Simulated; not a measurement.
**HfH2 (singlet): r2SCANh, r2SCAN0, wB97M-V, B2PLYP over a scan of the angle H2–Hf1–H3, def2-SVP**

How well do these functionals follow the top wave-function level for HfH2 (singlet) over a scan of the angle H2–Hf1–H3?

Program: an electronic-structure code, Gaussian basis. Level of theory: def2-SVP, all electrons in the functionals, frozen cores in the correlation of double hybrids and RPA. These are calculated values, not measurements.

The runs, in order: r2SCANh, r2SCAN0, wB97M-V, B2PLYP, at 67.4°; 91.2°; 107.0°; 125.2°; 136.9°; 157.6°; 180.0°.

19 further runs of the same task are left out: 14 for a known fault of the program, 4 that didn't finish, 1 set aside as unsound or not needed.

**1. The geometry**

The geometry derives from a PBE0/def2-TZVP stationary point (not a proven minimum). One angle is set to the value named; bond lengths are kept. No spin-orbit coupling is included. Elements past krypton take def2 core potentials.

3 atoms, charge 0, spin multiplicity 1.

Atoms are counted from 1 here; the program's logs count them from 0.

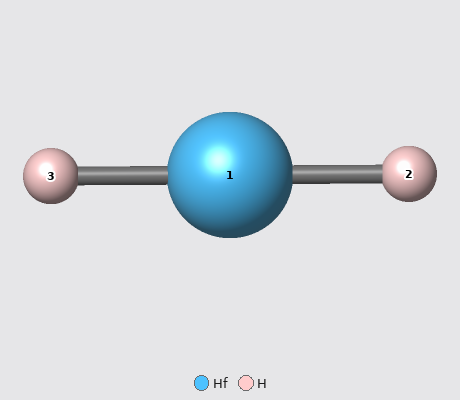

The structure; hafnium blue, hydrogen pink; atoms are numbered from 1 in the order of the file.

Coordinates:

```xyz
3

Hf    0.00000    0.00000    0.00000
H     0.00000    0.00000   -1.91180
H     0.00000    0.00000    1.91180
```

No dispersion term is added; wB97M-V holds VV10 nonlocal correlation.

The geometry shown and the zero of energy belong to the point 180.0°. The yardstick, FCI, and other wave-function levels (R restricted, U unrestricted, valence and pair active spaces) come from earlier runs.

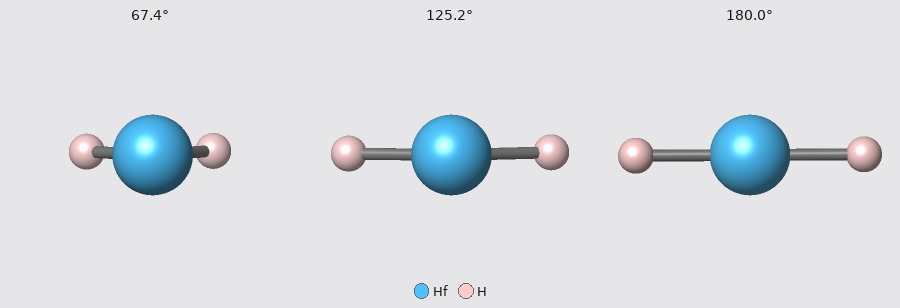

Three points of the scan; sticks are drawn by distance.

**2. r2SCANh, 67.4°**

in.yaml

```yaml
crystal:
  periodic: [false, false, false]
  atoms:
    - {symbol: Hf, position_ang: [-0.017763, 0.000000, 0.000000]}
    - {symbol: H, position_ang: [1.572767, 0.000000, -1.060752]}
    - {symbol: H, position_ang: [1.572767, 0.000000, 1.060752]}
basis:
  gaussian: {orbitals: def2-SVP}
magnetization: {spin_polarized: true, initial_magnetization: 0}
hamiltonian: {xc: {name: r2SCANh}}
```

Started as:

```console
$ dft run in.yaml --threads 1 --pin off --events-out ev --progress --plain --max-ram 2393MiB
```

The log of the run, shortened:

```text
Functional definition: r2SCANh
  name "r2SCANh"
  cite "Bursch, Neugebauer, Ehlert & Grimme, J. Chem. Phys. 156, 134105 (2022) doi:10.1063/5.0086040"
  cite "Furness, Kaplan, Ning, Perdew & Sun, J. Phys. Chem. Lett. 11, 8208 (2020) doi:10.1021/acs.jpclett.0c02405"
  cite "Furness, Kaplan, Ning, Perdew & Sun, J. Phys. Chem. Lett. 11, 9248 (2020) doi:10.1021/acs.jpclett.0c03077"
  parent r2scan
[...]
430 factors; their error is unknown
[...]
mean field -1334.34097679 eV, -49.0361264482 hartree, gradient 6.1e-6 eV, S^2 0.754102; 12 other end points of the search recorded, 0 dependent functions left out
reference -1334.34099851 eV, -49.0361272463 hartree; 7, 7 occupied and 35, 35 virtual orbitals, 430 factors
Total energy: -1334.34099851 eV, -49.0361272463 hartree
```

Wall time 26 s (1 thread of Arm Neoverse V2, shared host).

From the report: ⟨S²⟩ of the determinant 0.754 (pure singlet: 0.00). The determinant is far from a pure spin state, so its energy mixes those of several spin states (harmless only where they are near-degenerate, as at dissociation).

**3. r2SCANh, 91.2°**

in.yaml

```yaml
crystal:
  periodic: [false, false, false]
  atoms:
    - {symbol: Hf, position_ang: [-0.014938, 0.000000, 0.000000]}
    - {symbol: H, position_ang: [1.322678, 0.000000, -1.365929]}
    - {symbol: H, position_ang: [1.322678, 0.000000, 1.365929]}
basis:
  gaussian: {orbitals: def2-SVP}
magnetization: {spin_polarized: true, initial_magnetization: 0}
hamiltonian: {xc: {name: r2SCANh}}
```

Same command.

The log of the run, shortened:

```text
Functional definition: r2SCANh
  name "r2SCANh"
  cite "Bursch, Neugebauer, Ehlert & Grimme, J. Chem. Phys. 156, 134105 (2022) doi:10.1063/5.0086040"
  cite "Furness, Kaplan, Ning, Perdew & Sun, J. Phys. Chem. Lett. 11, 8208 (2020) doi:10.1021/acs.jpclett.0c02405"
  cite "Furness, Kaplan, Ning, Perdew & Sun, J. Phys. Chem. Lett. 11, 9248 (2020) doi:10.1021/acs.jpclett.0c03077"
  parent r2scan
[...]
430 factors; their error is unknown
[...]
mean field -1334.59587029 eV, -49.0454936117 hartree, gradient 7.0e-6 eV, S^2 0.843466; 15 other end points of the search recorded, 0 dependent functions left out
reference -1334.59589679 eV, -49.0454945855 hartree; 7, 7 occupied and 35, 35 virtual orbitals, 430 factors
Total energy: -1334.59589679 eV, -49.0454945855 hartree
```

Run time: 27 s. Hardware: 1 thread of Arm Neoverse V2, shared host.

From the report: ⟨S²⟩ of the determinant 0.843 (pure singlet: 0.00). The determinant is far from a pure spin state, so its energy mixes those of several spin states (harmless only where they are near-degenerate, as at dissociation).

**4. r2SCANh, 107.0°**

in.yaml

```yaml
crystal:
  periodic: [false, false, false]
  atoms:
    - {symbol: Hf, position_ang: [-0.012700, 0.000000, 0.000000]}
    - {symbol: H, position_ang: [1.124482, 0.000000, -1.536814]}
    - {symbol: H, position_ang: [1.124482, 0.000000, 1.536814]}
basis:
  gaussian: {orbitals: def2-SVP}
magnetization: {spin_polarized: true, initial_magnetization: 0}
hamiltonian: {xc: {name: r2SCANh}}
```

Launched as before.

The log of the run, shortened:

```text
Functional definition: r2SCANh
  name "r2SCANh"
  cite "Bursch, Neugebauer, Ehlert & Grimme, J. Chem. Phys. 156, 134105 (2022) doi:10.1063/5.0086040"
  cite "Furness, Kaplan, Ning, Perdew & Sun, J. Phys. Chem. Lett. 11, 8208 (2020) doi:10.1021/acs.jpclett.0c02405"
  cite "Furness, Kaplan, Ning, Perdew & Sun, J. Phys. Chem. Lett. 11, 9248 (2020) doi:10.1021/acs.jpclett.0c03077"
  parent r2scan
[...]
430 factors; their error is unknown
[...]
mean field -1334.83727146 eV, -49.0543649410 hartree, gradient 7.9e-6 eV, S^2 0.847501; 12 other end points of the search recorded, 0 dependent functions left out
reference -1334.83729779 eV, -49.0543659085 hartree; 7, 7 occupied and 35, 35 virtual orbitals, 430 factors
Total energy: -1334.83729779 eV, -49.0543659085 hartree
```

Run time: 19 s. Hardware: 1 thread of Arm Neoverse V2, shared host.

From the report: ⟨S²⟩ of the determinant 0.848 (pure singlet: 0.00). The determinant is far from a pure spin state, so its energy mixes those of several spin states (harmless only where they are near-degenerate, as at dissociation).

**5. r2SCANh, 125.2°**

in.yaml

```yaml
crystal:
  periodic: [false, false, false]
  atoms:
    - {symbol: Hf, position_ang: [-0.009826, 0.000000, 0.000000]}
    - {symbol: H, position_ang: [0.869984, 0.000000, -1.697325]}
    - {symbol: H, position_ang: [0.869984, 0.000000, 1.697325]}
basis:
  gaussian: {orbitals: def2-SVP}
magnetization: {spin_polarized: true, initial_magnetization: 0}
hamiltonian: {xc: {name: r2SCANh}}
```

Launched as before.

The log of the run, shortened:

```text
Functional definition: r2SCANh
  name "r2SCANh"
  cite "Bursch, Neugebauer, Ehlert & Grimme, J. Chem. Phys. 156, 134105 (2022) doi:10.1063/5.0086040"
  cite "Furness, Kaplan, Ning, Perdew & Sun, J. Phys. Chem. Lett. 11, 8208 (2020) doi:10.1021/acs.jpclett.0c02405"
  cite "Furness, Kaplan, Ning, Perdew & Sun, J. Phys. Chem. Lett. 11, 9248 (2020) doi:10.1021/acs.jpclett.0c03077"
  parent r2scan
[...]
430 factors; their error is unknown
[...]
mean field -1334.95238897 eV, -49.0585954313 hartree, gradient 6.5e-6 eV, S^2 0.834292; 13 other end points of the search recorded, 0 dependent functions left out
reference -1334.95241411 eV, -49.0585963551 hartree; 7, 7 occupied and 35, 35 virtual orbitals, 430 factors
Total energy: -1334.95241411 eV, -49.0585963551 hartree
```

It took 26 s on 1 thread of Arm Neoverse V2, shared host.

From the report: ⟨S²⟩ of the determinant 0.834 (pure singlet: 0.00). The determinant is far from a pure spin state, so its energy mixes those of several spin states (harmless only where they are near-degenerate, as at dissociation).

**6. r2SCANh, 136.9°**

in.yaml

```yaml
crystal:
  periodic: [false, false, false]
  atoms:
    - {symbol: Hf, position_ang: [-0.007842, 0.000000, 0.000000]}
    - {symbol: H, position_ang: [0.694387, 0.000000, -1.778160]}
    - {symbol: H, position_ang: [0.694387, 0.000000, 1.778160]}
basis:
  gaussian: {orbitals: def2-SVP}
magnetization: {spin_polarized: true, initial_magnetization: 0}
hamiltonian: {xc: {name: r2SCANh}}
```

Launched as before.

The log of the run, shortened:

```text
Functional definition: r2SCANh
  name "r2SCANh"
  cite "Bursch, Neugebauer, Ehlert & Grimme, J. Chem. Phys. 156, 134105 (2022) doi:10.1063/5.0086040"
  cite "Furness, Kaplan, Ning, Perdew & Sun, J. Phys. Chem. Lett. 11, 8208 (2020) doi:10.1021/acs.jpclett.0c02405"
  cite "Furness, Kaplan, Ning, Perdew & Sun, J. Phys. Chem. Lett. 11, 9248 (2020) doi:10.1021/acs.jpclett.0c03077"
  parent r2scan
[...]
430 factors; their error is unknown
[...]
mean field -1334.90435857 eV, -49.0568303470 hartree, gradient 9.0e-6 eV, S^2 0.827143; 11 other end points of the search recorded, 0 dependent functions left out
reference -1334.90438321 eV, -49.0568312521 hartree; 7, 7 occupied and 35, 35 virtual orbitals, 430 factors
Total energy: -1334.90438321 eV, -49.0568312521 hartree
```

Wall time 24 s (1 thread of Arm Neoverse V2, shared host).

From the report: ⟨S²⟩ of the determinant 0.827 (pure singlet: 0.00). The determinant is far from a pure spin state, so its energy mixes those of several spin states (harmless only where they are near-degenerate, as at dissociation).

**7. r2SCANh, 157.6°**

in.yaml

```yaml
crystal:
  periodic: [false, false, false]
  atoms:
    - {symbol: Hf, position_ang: [-0.004147, 0.000000, 0.000000]}
    - {symbol: H, position_ang: [0.367190, 0.000000, -1.875390]}
    - {symbol: H, position_ang: [0.367190, 0.000000, 1.875390]}
basis:
  gaussian: {orbitals: def2-SVP}
magnetization: {spin_polarized: true, initial_magnetization: 0}
hamiltonian: {xc: {name: r2SCANh}}
```

Same command.

The log of the run, shortened:

```text
Functional definition: r2SCANh
  name "r2SCANh"
  cite "Bursch, Neugebauer, Ehlert & Grimme, J. Chem. Phys. 156, 134105 (2022) doi:10.1063/5.0086040"
  cite "Furness, Kaplan, Ning, Perdew & Sun, J. Phys. Chem. Lett. 11, 8208 (2020) doi:10.1021/acs.jpclett.0c02405"
  cite "Furness, Kaplan, Ning, Perdew & Sun, J. Phys. Chem. Lett. 11, 9248 (2020) doi:10.1021/acs.jpclett.0c03077"
  parent r2scan
[...]
430 factors; their error is unknown
[...]
mean field -1334.62333471 eV, -49.0465029103 hartree, gradient 8.8e-6 eV, S^2 0.830220; 11 other end points of the search recorded, 0 dependent functions left out
reference -1334.62335916 eV, -49.0465038090 hartree; 7, 7 occupied and 35, 35 virtual orbitals, 430 factors
Total energy: -1334.62335916 eV, -49.0465038090 hartree
```

Run time: 35 s. Hardware: 1 thread of Arm Neoverse V2, shared host.

From the report: ⟨S²⟩ of the determinant 0.830 (pure singlet: 0.00). The determinant is far from a pure spin state, so its energy mixes those of several spin states (harmless only where they are near-degenerate, as at dissociation).

**8. r2SCANh, 180.0°**

in.yaml

```yaml
crystal:
  periodic: [false, false, false]
  atoms:
    - {symbol: Hf, position_ang: [0.000000, 0.000000, 0.000000]}
    - {symbol: H, position_ang: [0.000000, 0.000000, -1.911800]}
    - {symbol: H, position_ang: [0.000000, 0.000000, 1.911800]}
basis:
  gaussian: {orbitals: def2-SVP}
magnetization: {spin_polarized: true, initial_magnetization: 0}
hamiltonian: {xc: {name: r2SCANh}}
```

Launched as before.

The log of the run, shortened:

```text
Functional definition: r2SCANh
  name "r2SCANh"
  cite "Bursch, Neugebauer, Ehlert & Grimme, J. Chem. Phys. 156, 134105 (2022) doi:10.1063/5.0086040"
  cite "Furness, Kaplan, Ning, Perdew & Sun, J. Phys. Chem. Lett. 11, 8208 (2020) doi:10.1021/acs.jpclett.0c02405"
  cite "Furness, Kaplan, Ning, Perdew & Sun, J. Phys. Chem. Lett. 11, 9248 (2020) doi:10.1021/acs.jpclett.0c03077"
  parent r2scan
[...]
430 factors; their error is unknown
[...]
mean field -1334.38389317 eV, -49.0377035961 hartree, gradient 1.4e-5 eV, S^2 0.843374; 5 other end points of the search recorded, 0 dependent functions left out
reference -1334.38391758 eV, -49.0377044933 hartree; 7, 7 occupied and 35, 35 virtual orbitals, 430 factors
Total energy: -1334.38391758 eV, -49.0377044933 hartree
```

It took 8.5 s on 1 thread of Arm Neoverse V2, shared host.

From the report: ⟨S²⟩ of the determinant 0.843 (pure singlet: 0.00). The determinant is far from a pure spin state, so its energy mixes those of several spin states (harmless only where they are near-degenerate, as at dissociation).

**9. r2SCAN0, 67.4°**

in.yaml

```yaml
crystal:
  periodic: [false, false, false]
  atoms:
    - {symbol: Hf, position_ang: [-0.017763, 0.000000, 0.000000]}
    - {symbol: H, position_ang: [1.572767, 0.000000, -1.060752]}
    - {symbol: H, position_ang: [1.572767, 0.000000, 1.060752]}
basis:
  gaussian: {orbitals: def2-SVP}
magnetization: {spin_polarized: true, initial_magnetization: 0}
hamiltonian: {xc: {name: r2SCAN0}}
```

Same command.

The log of the run, shortened:

```text
Functional definition: r2SCAN0
  name "r2SCAN0"
  cite "Bursch, Neugebauer, Ehlert & Grimme, J. Chem. Phys. 156, 134105 (2022) doi:10.1063/5.0086040"
  cite "Furness, Kaplan, Ning, Perdew & Sun, J. Phys. Chem. Lett. 11, 8208 (2020) doi:10.1021/acs.jpclett.0c02405"
  cite "Furness, Kaplan, Ning, Perdew & Sun, J. Phys. Chem. Lett. 11, 9248 (2020) doi:10.1021/acs.jpclett.0c03077"
  parent r2scan
[...]
463 factors; their error is unknown
[...]
mean field -1333.62083525 eV, -49.0096617347 hartree, gradient 7.0e-6 eV, S^2 0.739763; 8 other end points of the search recorded, 0 dependent functions left out
reference -1333.62085383 eV, -49.0096624175 hartree; 7, 7 occupied and 35, 35 virtual orbitals, 463 factors
Total energy: -1333.62085383 eV, -49.0096624175 hartree
```

Run time: 13 s. Hardware: 1 thread of Arm Neoverse V2, shared host.

From the report: ⟨S²⟩ of the determinant 0.740 (pure singlet: 0.00). The determinant is far from a pure spin state, so its energy mixes those of several spin states (harmless only where they are near-degenerate, as at dissociation).

**10. r2SCAN0, 91.2°**

in.yaml

```yaml
crystal:
  periodic: [false, false, false]
  atoms:
    - {symbol: Hf, position_ang: [-0.014938, 0.000000, 0.000000]}
    - {symbol: H, position_ang: [1.322678, 0.000000, -1.365929]}
    - {symbol: H, position_ang: [1.322678, 0.000000, 1.365929]}
basis:
  gaussian: {orbitals: def2-SVP}
magnetization: {spin_polarized: true, initial_magnetization: 0}
hamiltonian: {xc: {name: r2SCAN0}}
```

The command is unchanged.

The log of the run, shortened:

```text
Functional definition: r2SCAN0
  name "r2SCAN0"
  cite "Bursch, Neugebauer, Ehlert & Grimme, J. Chem. Phys. 156, 134105 (2022) doi:10.1063/5.0086040"
  cite "Furness, Kaplan, Ning, Perdew & Sun, J. Phys. Chem. Lett. 11, 8208 (2020) doi:10.1021/acs.jpclett.0c02405"
  cite "Furness, Kaplan, Ning, Perdew & Sun, J. Phys. Chem. Lett. 11, 9248 (2020) doi:10.1021/acs.jpclett.0c03077"
  parent r2scan
[...]
463 factors; their error is unknown
[...]
mean field -1333.89616241 eV, -49.0197798214 hartree, gradient 7.0e-6 eV, S^2 0.842286; 8 other end points of the search recorded, 0 dependent functions left out
reference -1333.89618511 eV, -49.0197806557 hartree; 7, 7 occupied and 35, 35 virtual orbitals, 463 factors
Total energy: -1333.89618511 eV, -49.0197806557 hartree
```

Run time: 13 s. Hardware: 1 thread of Arm Neoverse V2, shared host.

From the report: ⟨S²⟩ of the determinant 0.842 (pure singlet: 0.00). The determinant is far from a pure spin state, so its energy mixes those of several spin states (harmless only where they are near-degenerate, as at dissociation).

**11. r2SCAN0, 107.0°**

in.yaml

```yaml
crystal:
  periodic: [false, false, false]
  atoms:
    - {symbol: Hf, position_ang: [-0.012700, 0.000000, 0.000000]}
    - {symbol: H, position_ang: [1.124482, 0.000000, -1.536814]}
    - {symbol: H, position_ang: [1.124482, 0.000000, 1.536814]}
basis:
  gaussian: {orbitals: def2-SVP}
magnetization: {spin_polarized: true, initial_magnetization: 0}
hamiltonian: {xc: {name: r2SCAN0}}
```

Same command.

The log of the run, shortened:

```text
Functional definition: r2SCAN0
  name "r2SCAN0"
  cite "Bursch, Neugebauer, Ehlert & Grimme, J. Chem. Phys. 156, 134105 (2022) doi:10.1063/5.0086040"
  cite "Furness, Kaplan, Ning, Perdew & Sun, J. Phys. Chem. Lett. 11, 8208 (2020) doi:10.1021/acs.jpclett.0c02405"
  cite "Furness, Kaplan, Ning, Perdew & Sun, J. Phys. Chem. Lett. 11, 9248 (2020) doi:10.1021/acs.jpclett.0c03077"
  parent r2scan
[...]
463 factors; their error is unknown
[...]
mean field -1334.14859039 eV, -49.0290563783 hartree, gradient 6.4e-6 eV, S^2 0.844421; 9 other end points of the search recorded, 0 dependent functions left out
reference -1334.14861294 eV, -49.0290572070 hartree; 7, 7 occupied and 35, 35 virtual orbitals, 463 factors
Total energy: -1334.14861294 eV, -49.0290572070 hartree
```

It took 12 s on 1 thread of Arm Neoverse V2, shared host.

From the report: ⟨S²⟩ of the determinant 0.844 (pure singlet: 0.00). The determinant is far from a pure spin state, so its energy mixes those of several spin states (harmless only where they are near-degenerate, as at dissociation).

**12. r2SCAN0, 125.2°**

in.yaml

```yaml
crystal:
  periodic: [false, false, false]
  atoms:
    - {symbol: Hf, position_ang: [-0.009826, 0.000000, 0.000000]}
    - {symbol: H, position_ang: [0.869984, 0.000000, -1.697325]}
    - {symbol: H, position_ang: [0.869984, 0.000000, 1.697325]}
basis:
  gaussian: {orbitals: def2-SVP}
magnetization: {spin_polarized: true, initial_magnetization: 0}
hamiltonian: {xc: {name: r2SCAN0}}
```

Launched as before.

The log of the run, shortened:

```text
Functional definition: r2SCAN0
  name "r2SCAN0"
  cite "Bursch, Neugebauer, Ehlert & Grimme, J. Chem. Phys. 156, 134105 (2022) doi:10.1063/5.0086040"
  cite "Furness, Kaplan, Ning, Perdew & Sun, J. Phys. Chem. Lett. 11, 8208 (2020) doi:10.1021/acs.jpclett.0c02405"
  cite "Furness, Kaplan, Ning, Perdew & Sun, J. Phys. Chem. Lett. 11, 9248 (2020) doi:10.1021/acs.jpclett.0c03077"
  parent r2scan
[...]
463 factors; their error is unknown
[...]
mean field -1334.27674886 eV, -49.0337661155 hartree, gradient 5.6e-6 eV, S^2 0.828626; 8 other end points of the search recorded, 0 dependent functions left out
reference -1334.27677037 eV, -49.0337669058 hartree; 7, 7 occupied and 35, 35 virtual orbitals, 463 factors
Total energy: -1334.27677037 eV, -49.0337669058 hartree
```

Run time: 15 s. Hardware: 1 thread of Arm Neoverse V2, shared host.

From the report: ⟨S²⟩ of the determinant 0.829 (pure singlet: 0.00). The determinant is far from a pure spin state, so its energy mixes those of several spin states (harmless only where they are near-degenerate, as at dissociation).

**13. r2SCAN0, 136.9°**

in.yaml

```yaml
crystal:
  periodic: [false, false, false]
  atoms:
    - {symbol: Hf, position_ang: [-0.007842, 0.000000, 0.000000]}
    - {symbol: H, position_ang: [0.694387, 0.000000, -1.778160]}
    - {symbol: H, position_ang: [0.694387, 0.000000, 1.778160]}
basis:
  gaussian: {orbitals: def2-SVP}
magnetization: {spin_polarized: true, initial_magnetization: 0}
hamiltonian: {xc: {name: r2SCAN0}}
```

The command is unchanged.

The log of the run, shortened:

```text
Functional definition: r2SCAN0
  name "r2SCAN0"
  cite "Bursch, Neugebauer, Ehlert & Grimme, J. Chem. Phys. 156, 134105 (2022) doi:10.1063/5.0086040"
  cite "Furness, Kaplan, Ning, Perdew & Sun, J. Phys. Chem. Lett. 11, 8208 (2020) doi:10.1021/acs.jpclett.0c02405"
  cite "Furness, Kaplan, Ning, Perdew & Sun, J. Phys. Chem. Lett. 11, 9248 (2020) doi:10.1021/acs.jpclett.0c03077"
  parent r2scan
[...]
463 factors; their error is unknown
[...]
mean field -1334.23889038 eV, -49.0323748419 hartree, gradient 8.5e-6 eV, S^2 0.820154; 7 other end points of the search recorded, 0 dependent functions left out
reference -1334.23891144 eV, -49.0323756157 hartree; 7, 7 occupied and 35, 35 virtual orbitals, 463 factors
Total energy: -1334.23891144 eV, -49.0323756157 hartree
```

It took 14 s on 1 thread of Arm Neoverse V2, shared host.

From the report: ⟨S²⟩ of the determinant 0.820 (pure singlet: 0.00). The determinant is far from a pure spin state, so its energy mixes those of several spin states (harmless only where they are near-degenerate, as at dissociation).

**14. r2SCAN0, 157.6°**

in.yaml

```yaml
crystal:
  periodic: [false, false, false]
  atoms:
    - {symbol: Hf, position_ang: [-0.004147, 0.000000, 0.000000]}
    - {symbol: H, position_ang: [0.367190, 0.000000, -1.875390]}
    - {symbol: H, position_ang: [0.367190, 0.000000, 1.875390]}
basis:
  gaussian: {orbitals: def2-SVP}
magnetization: {spin_polarized: true, initial_magnetization: 0}
hamiltonian: {xc: {name: r2SCAN0}}
```

The command is unchanged.

The log of the run, shortened:

```text
Functional definition: r2SCAN0
  name "r2SCAN0"
  cite "Bursch, Neugebauer, Ehlert & Grimme, J. Chem. Phys. 156, 134105 (2022) doi:10.1063/5.0086040"
  cite "Furness, Kaplan, Ning, Perdew & Sun, J. Phys. Chem. Lett. 11, 8208 (2020) doi:10.1021/acs.jpclett.0c02405"
  cite "Furness, Kaplan, Ning, Perdew & Sun, J. Phys. Chem. Lett. 11, 9248 (2020) doi:10.1021/acs.jpclett.0c03077"
  parent r2scan
[...]
463 factors; their error is unknown
[...]
mean field -1333.98338305 eV, -49.0229851207 hartree, gradient 7.4e-6 eV, S^2 0.821854; 7 other end points of the search recorded, 0 dependent functions left out
reference -1333.98340393 eV, -49.0229858879 hartree; 7, 7 occupied and 35, 35 virtual orbitals, 463 factors
Total energy: -1333.98340393 eV, -49.0229858879 hartree
```

It took 20 s on 1 thread of Arm Neoverse V2, shared host.

From the report: ⟨S²⟩ of the determinant 0.822 (pure singlet: 0.00). The determinant is far from a pure spin state, so its energy mixes those of several spin states (harmless only where they are near-degenerate, as at dissociation).

(Part 1 of 3 ends here.)
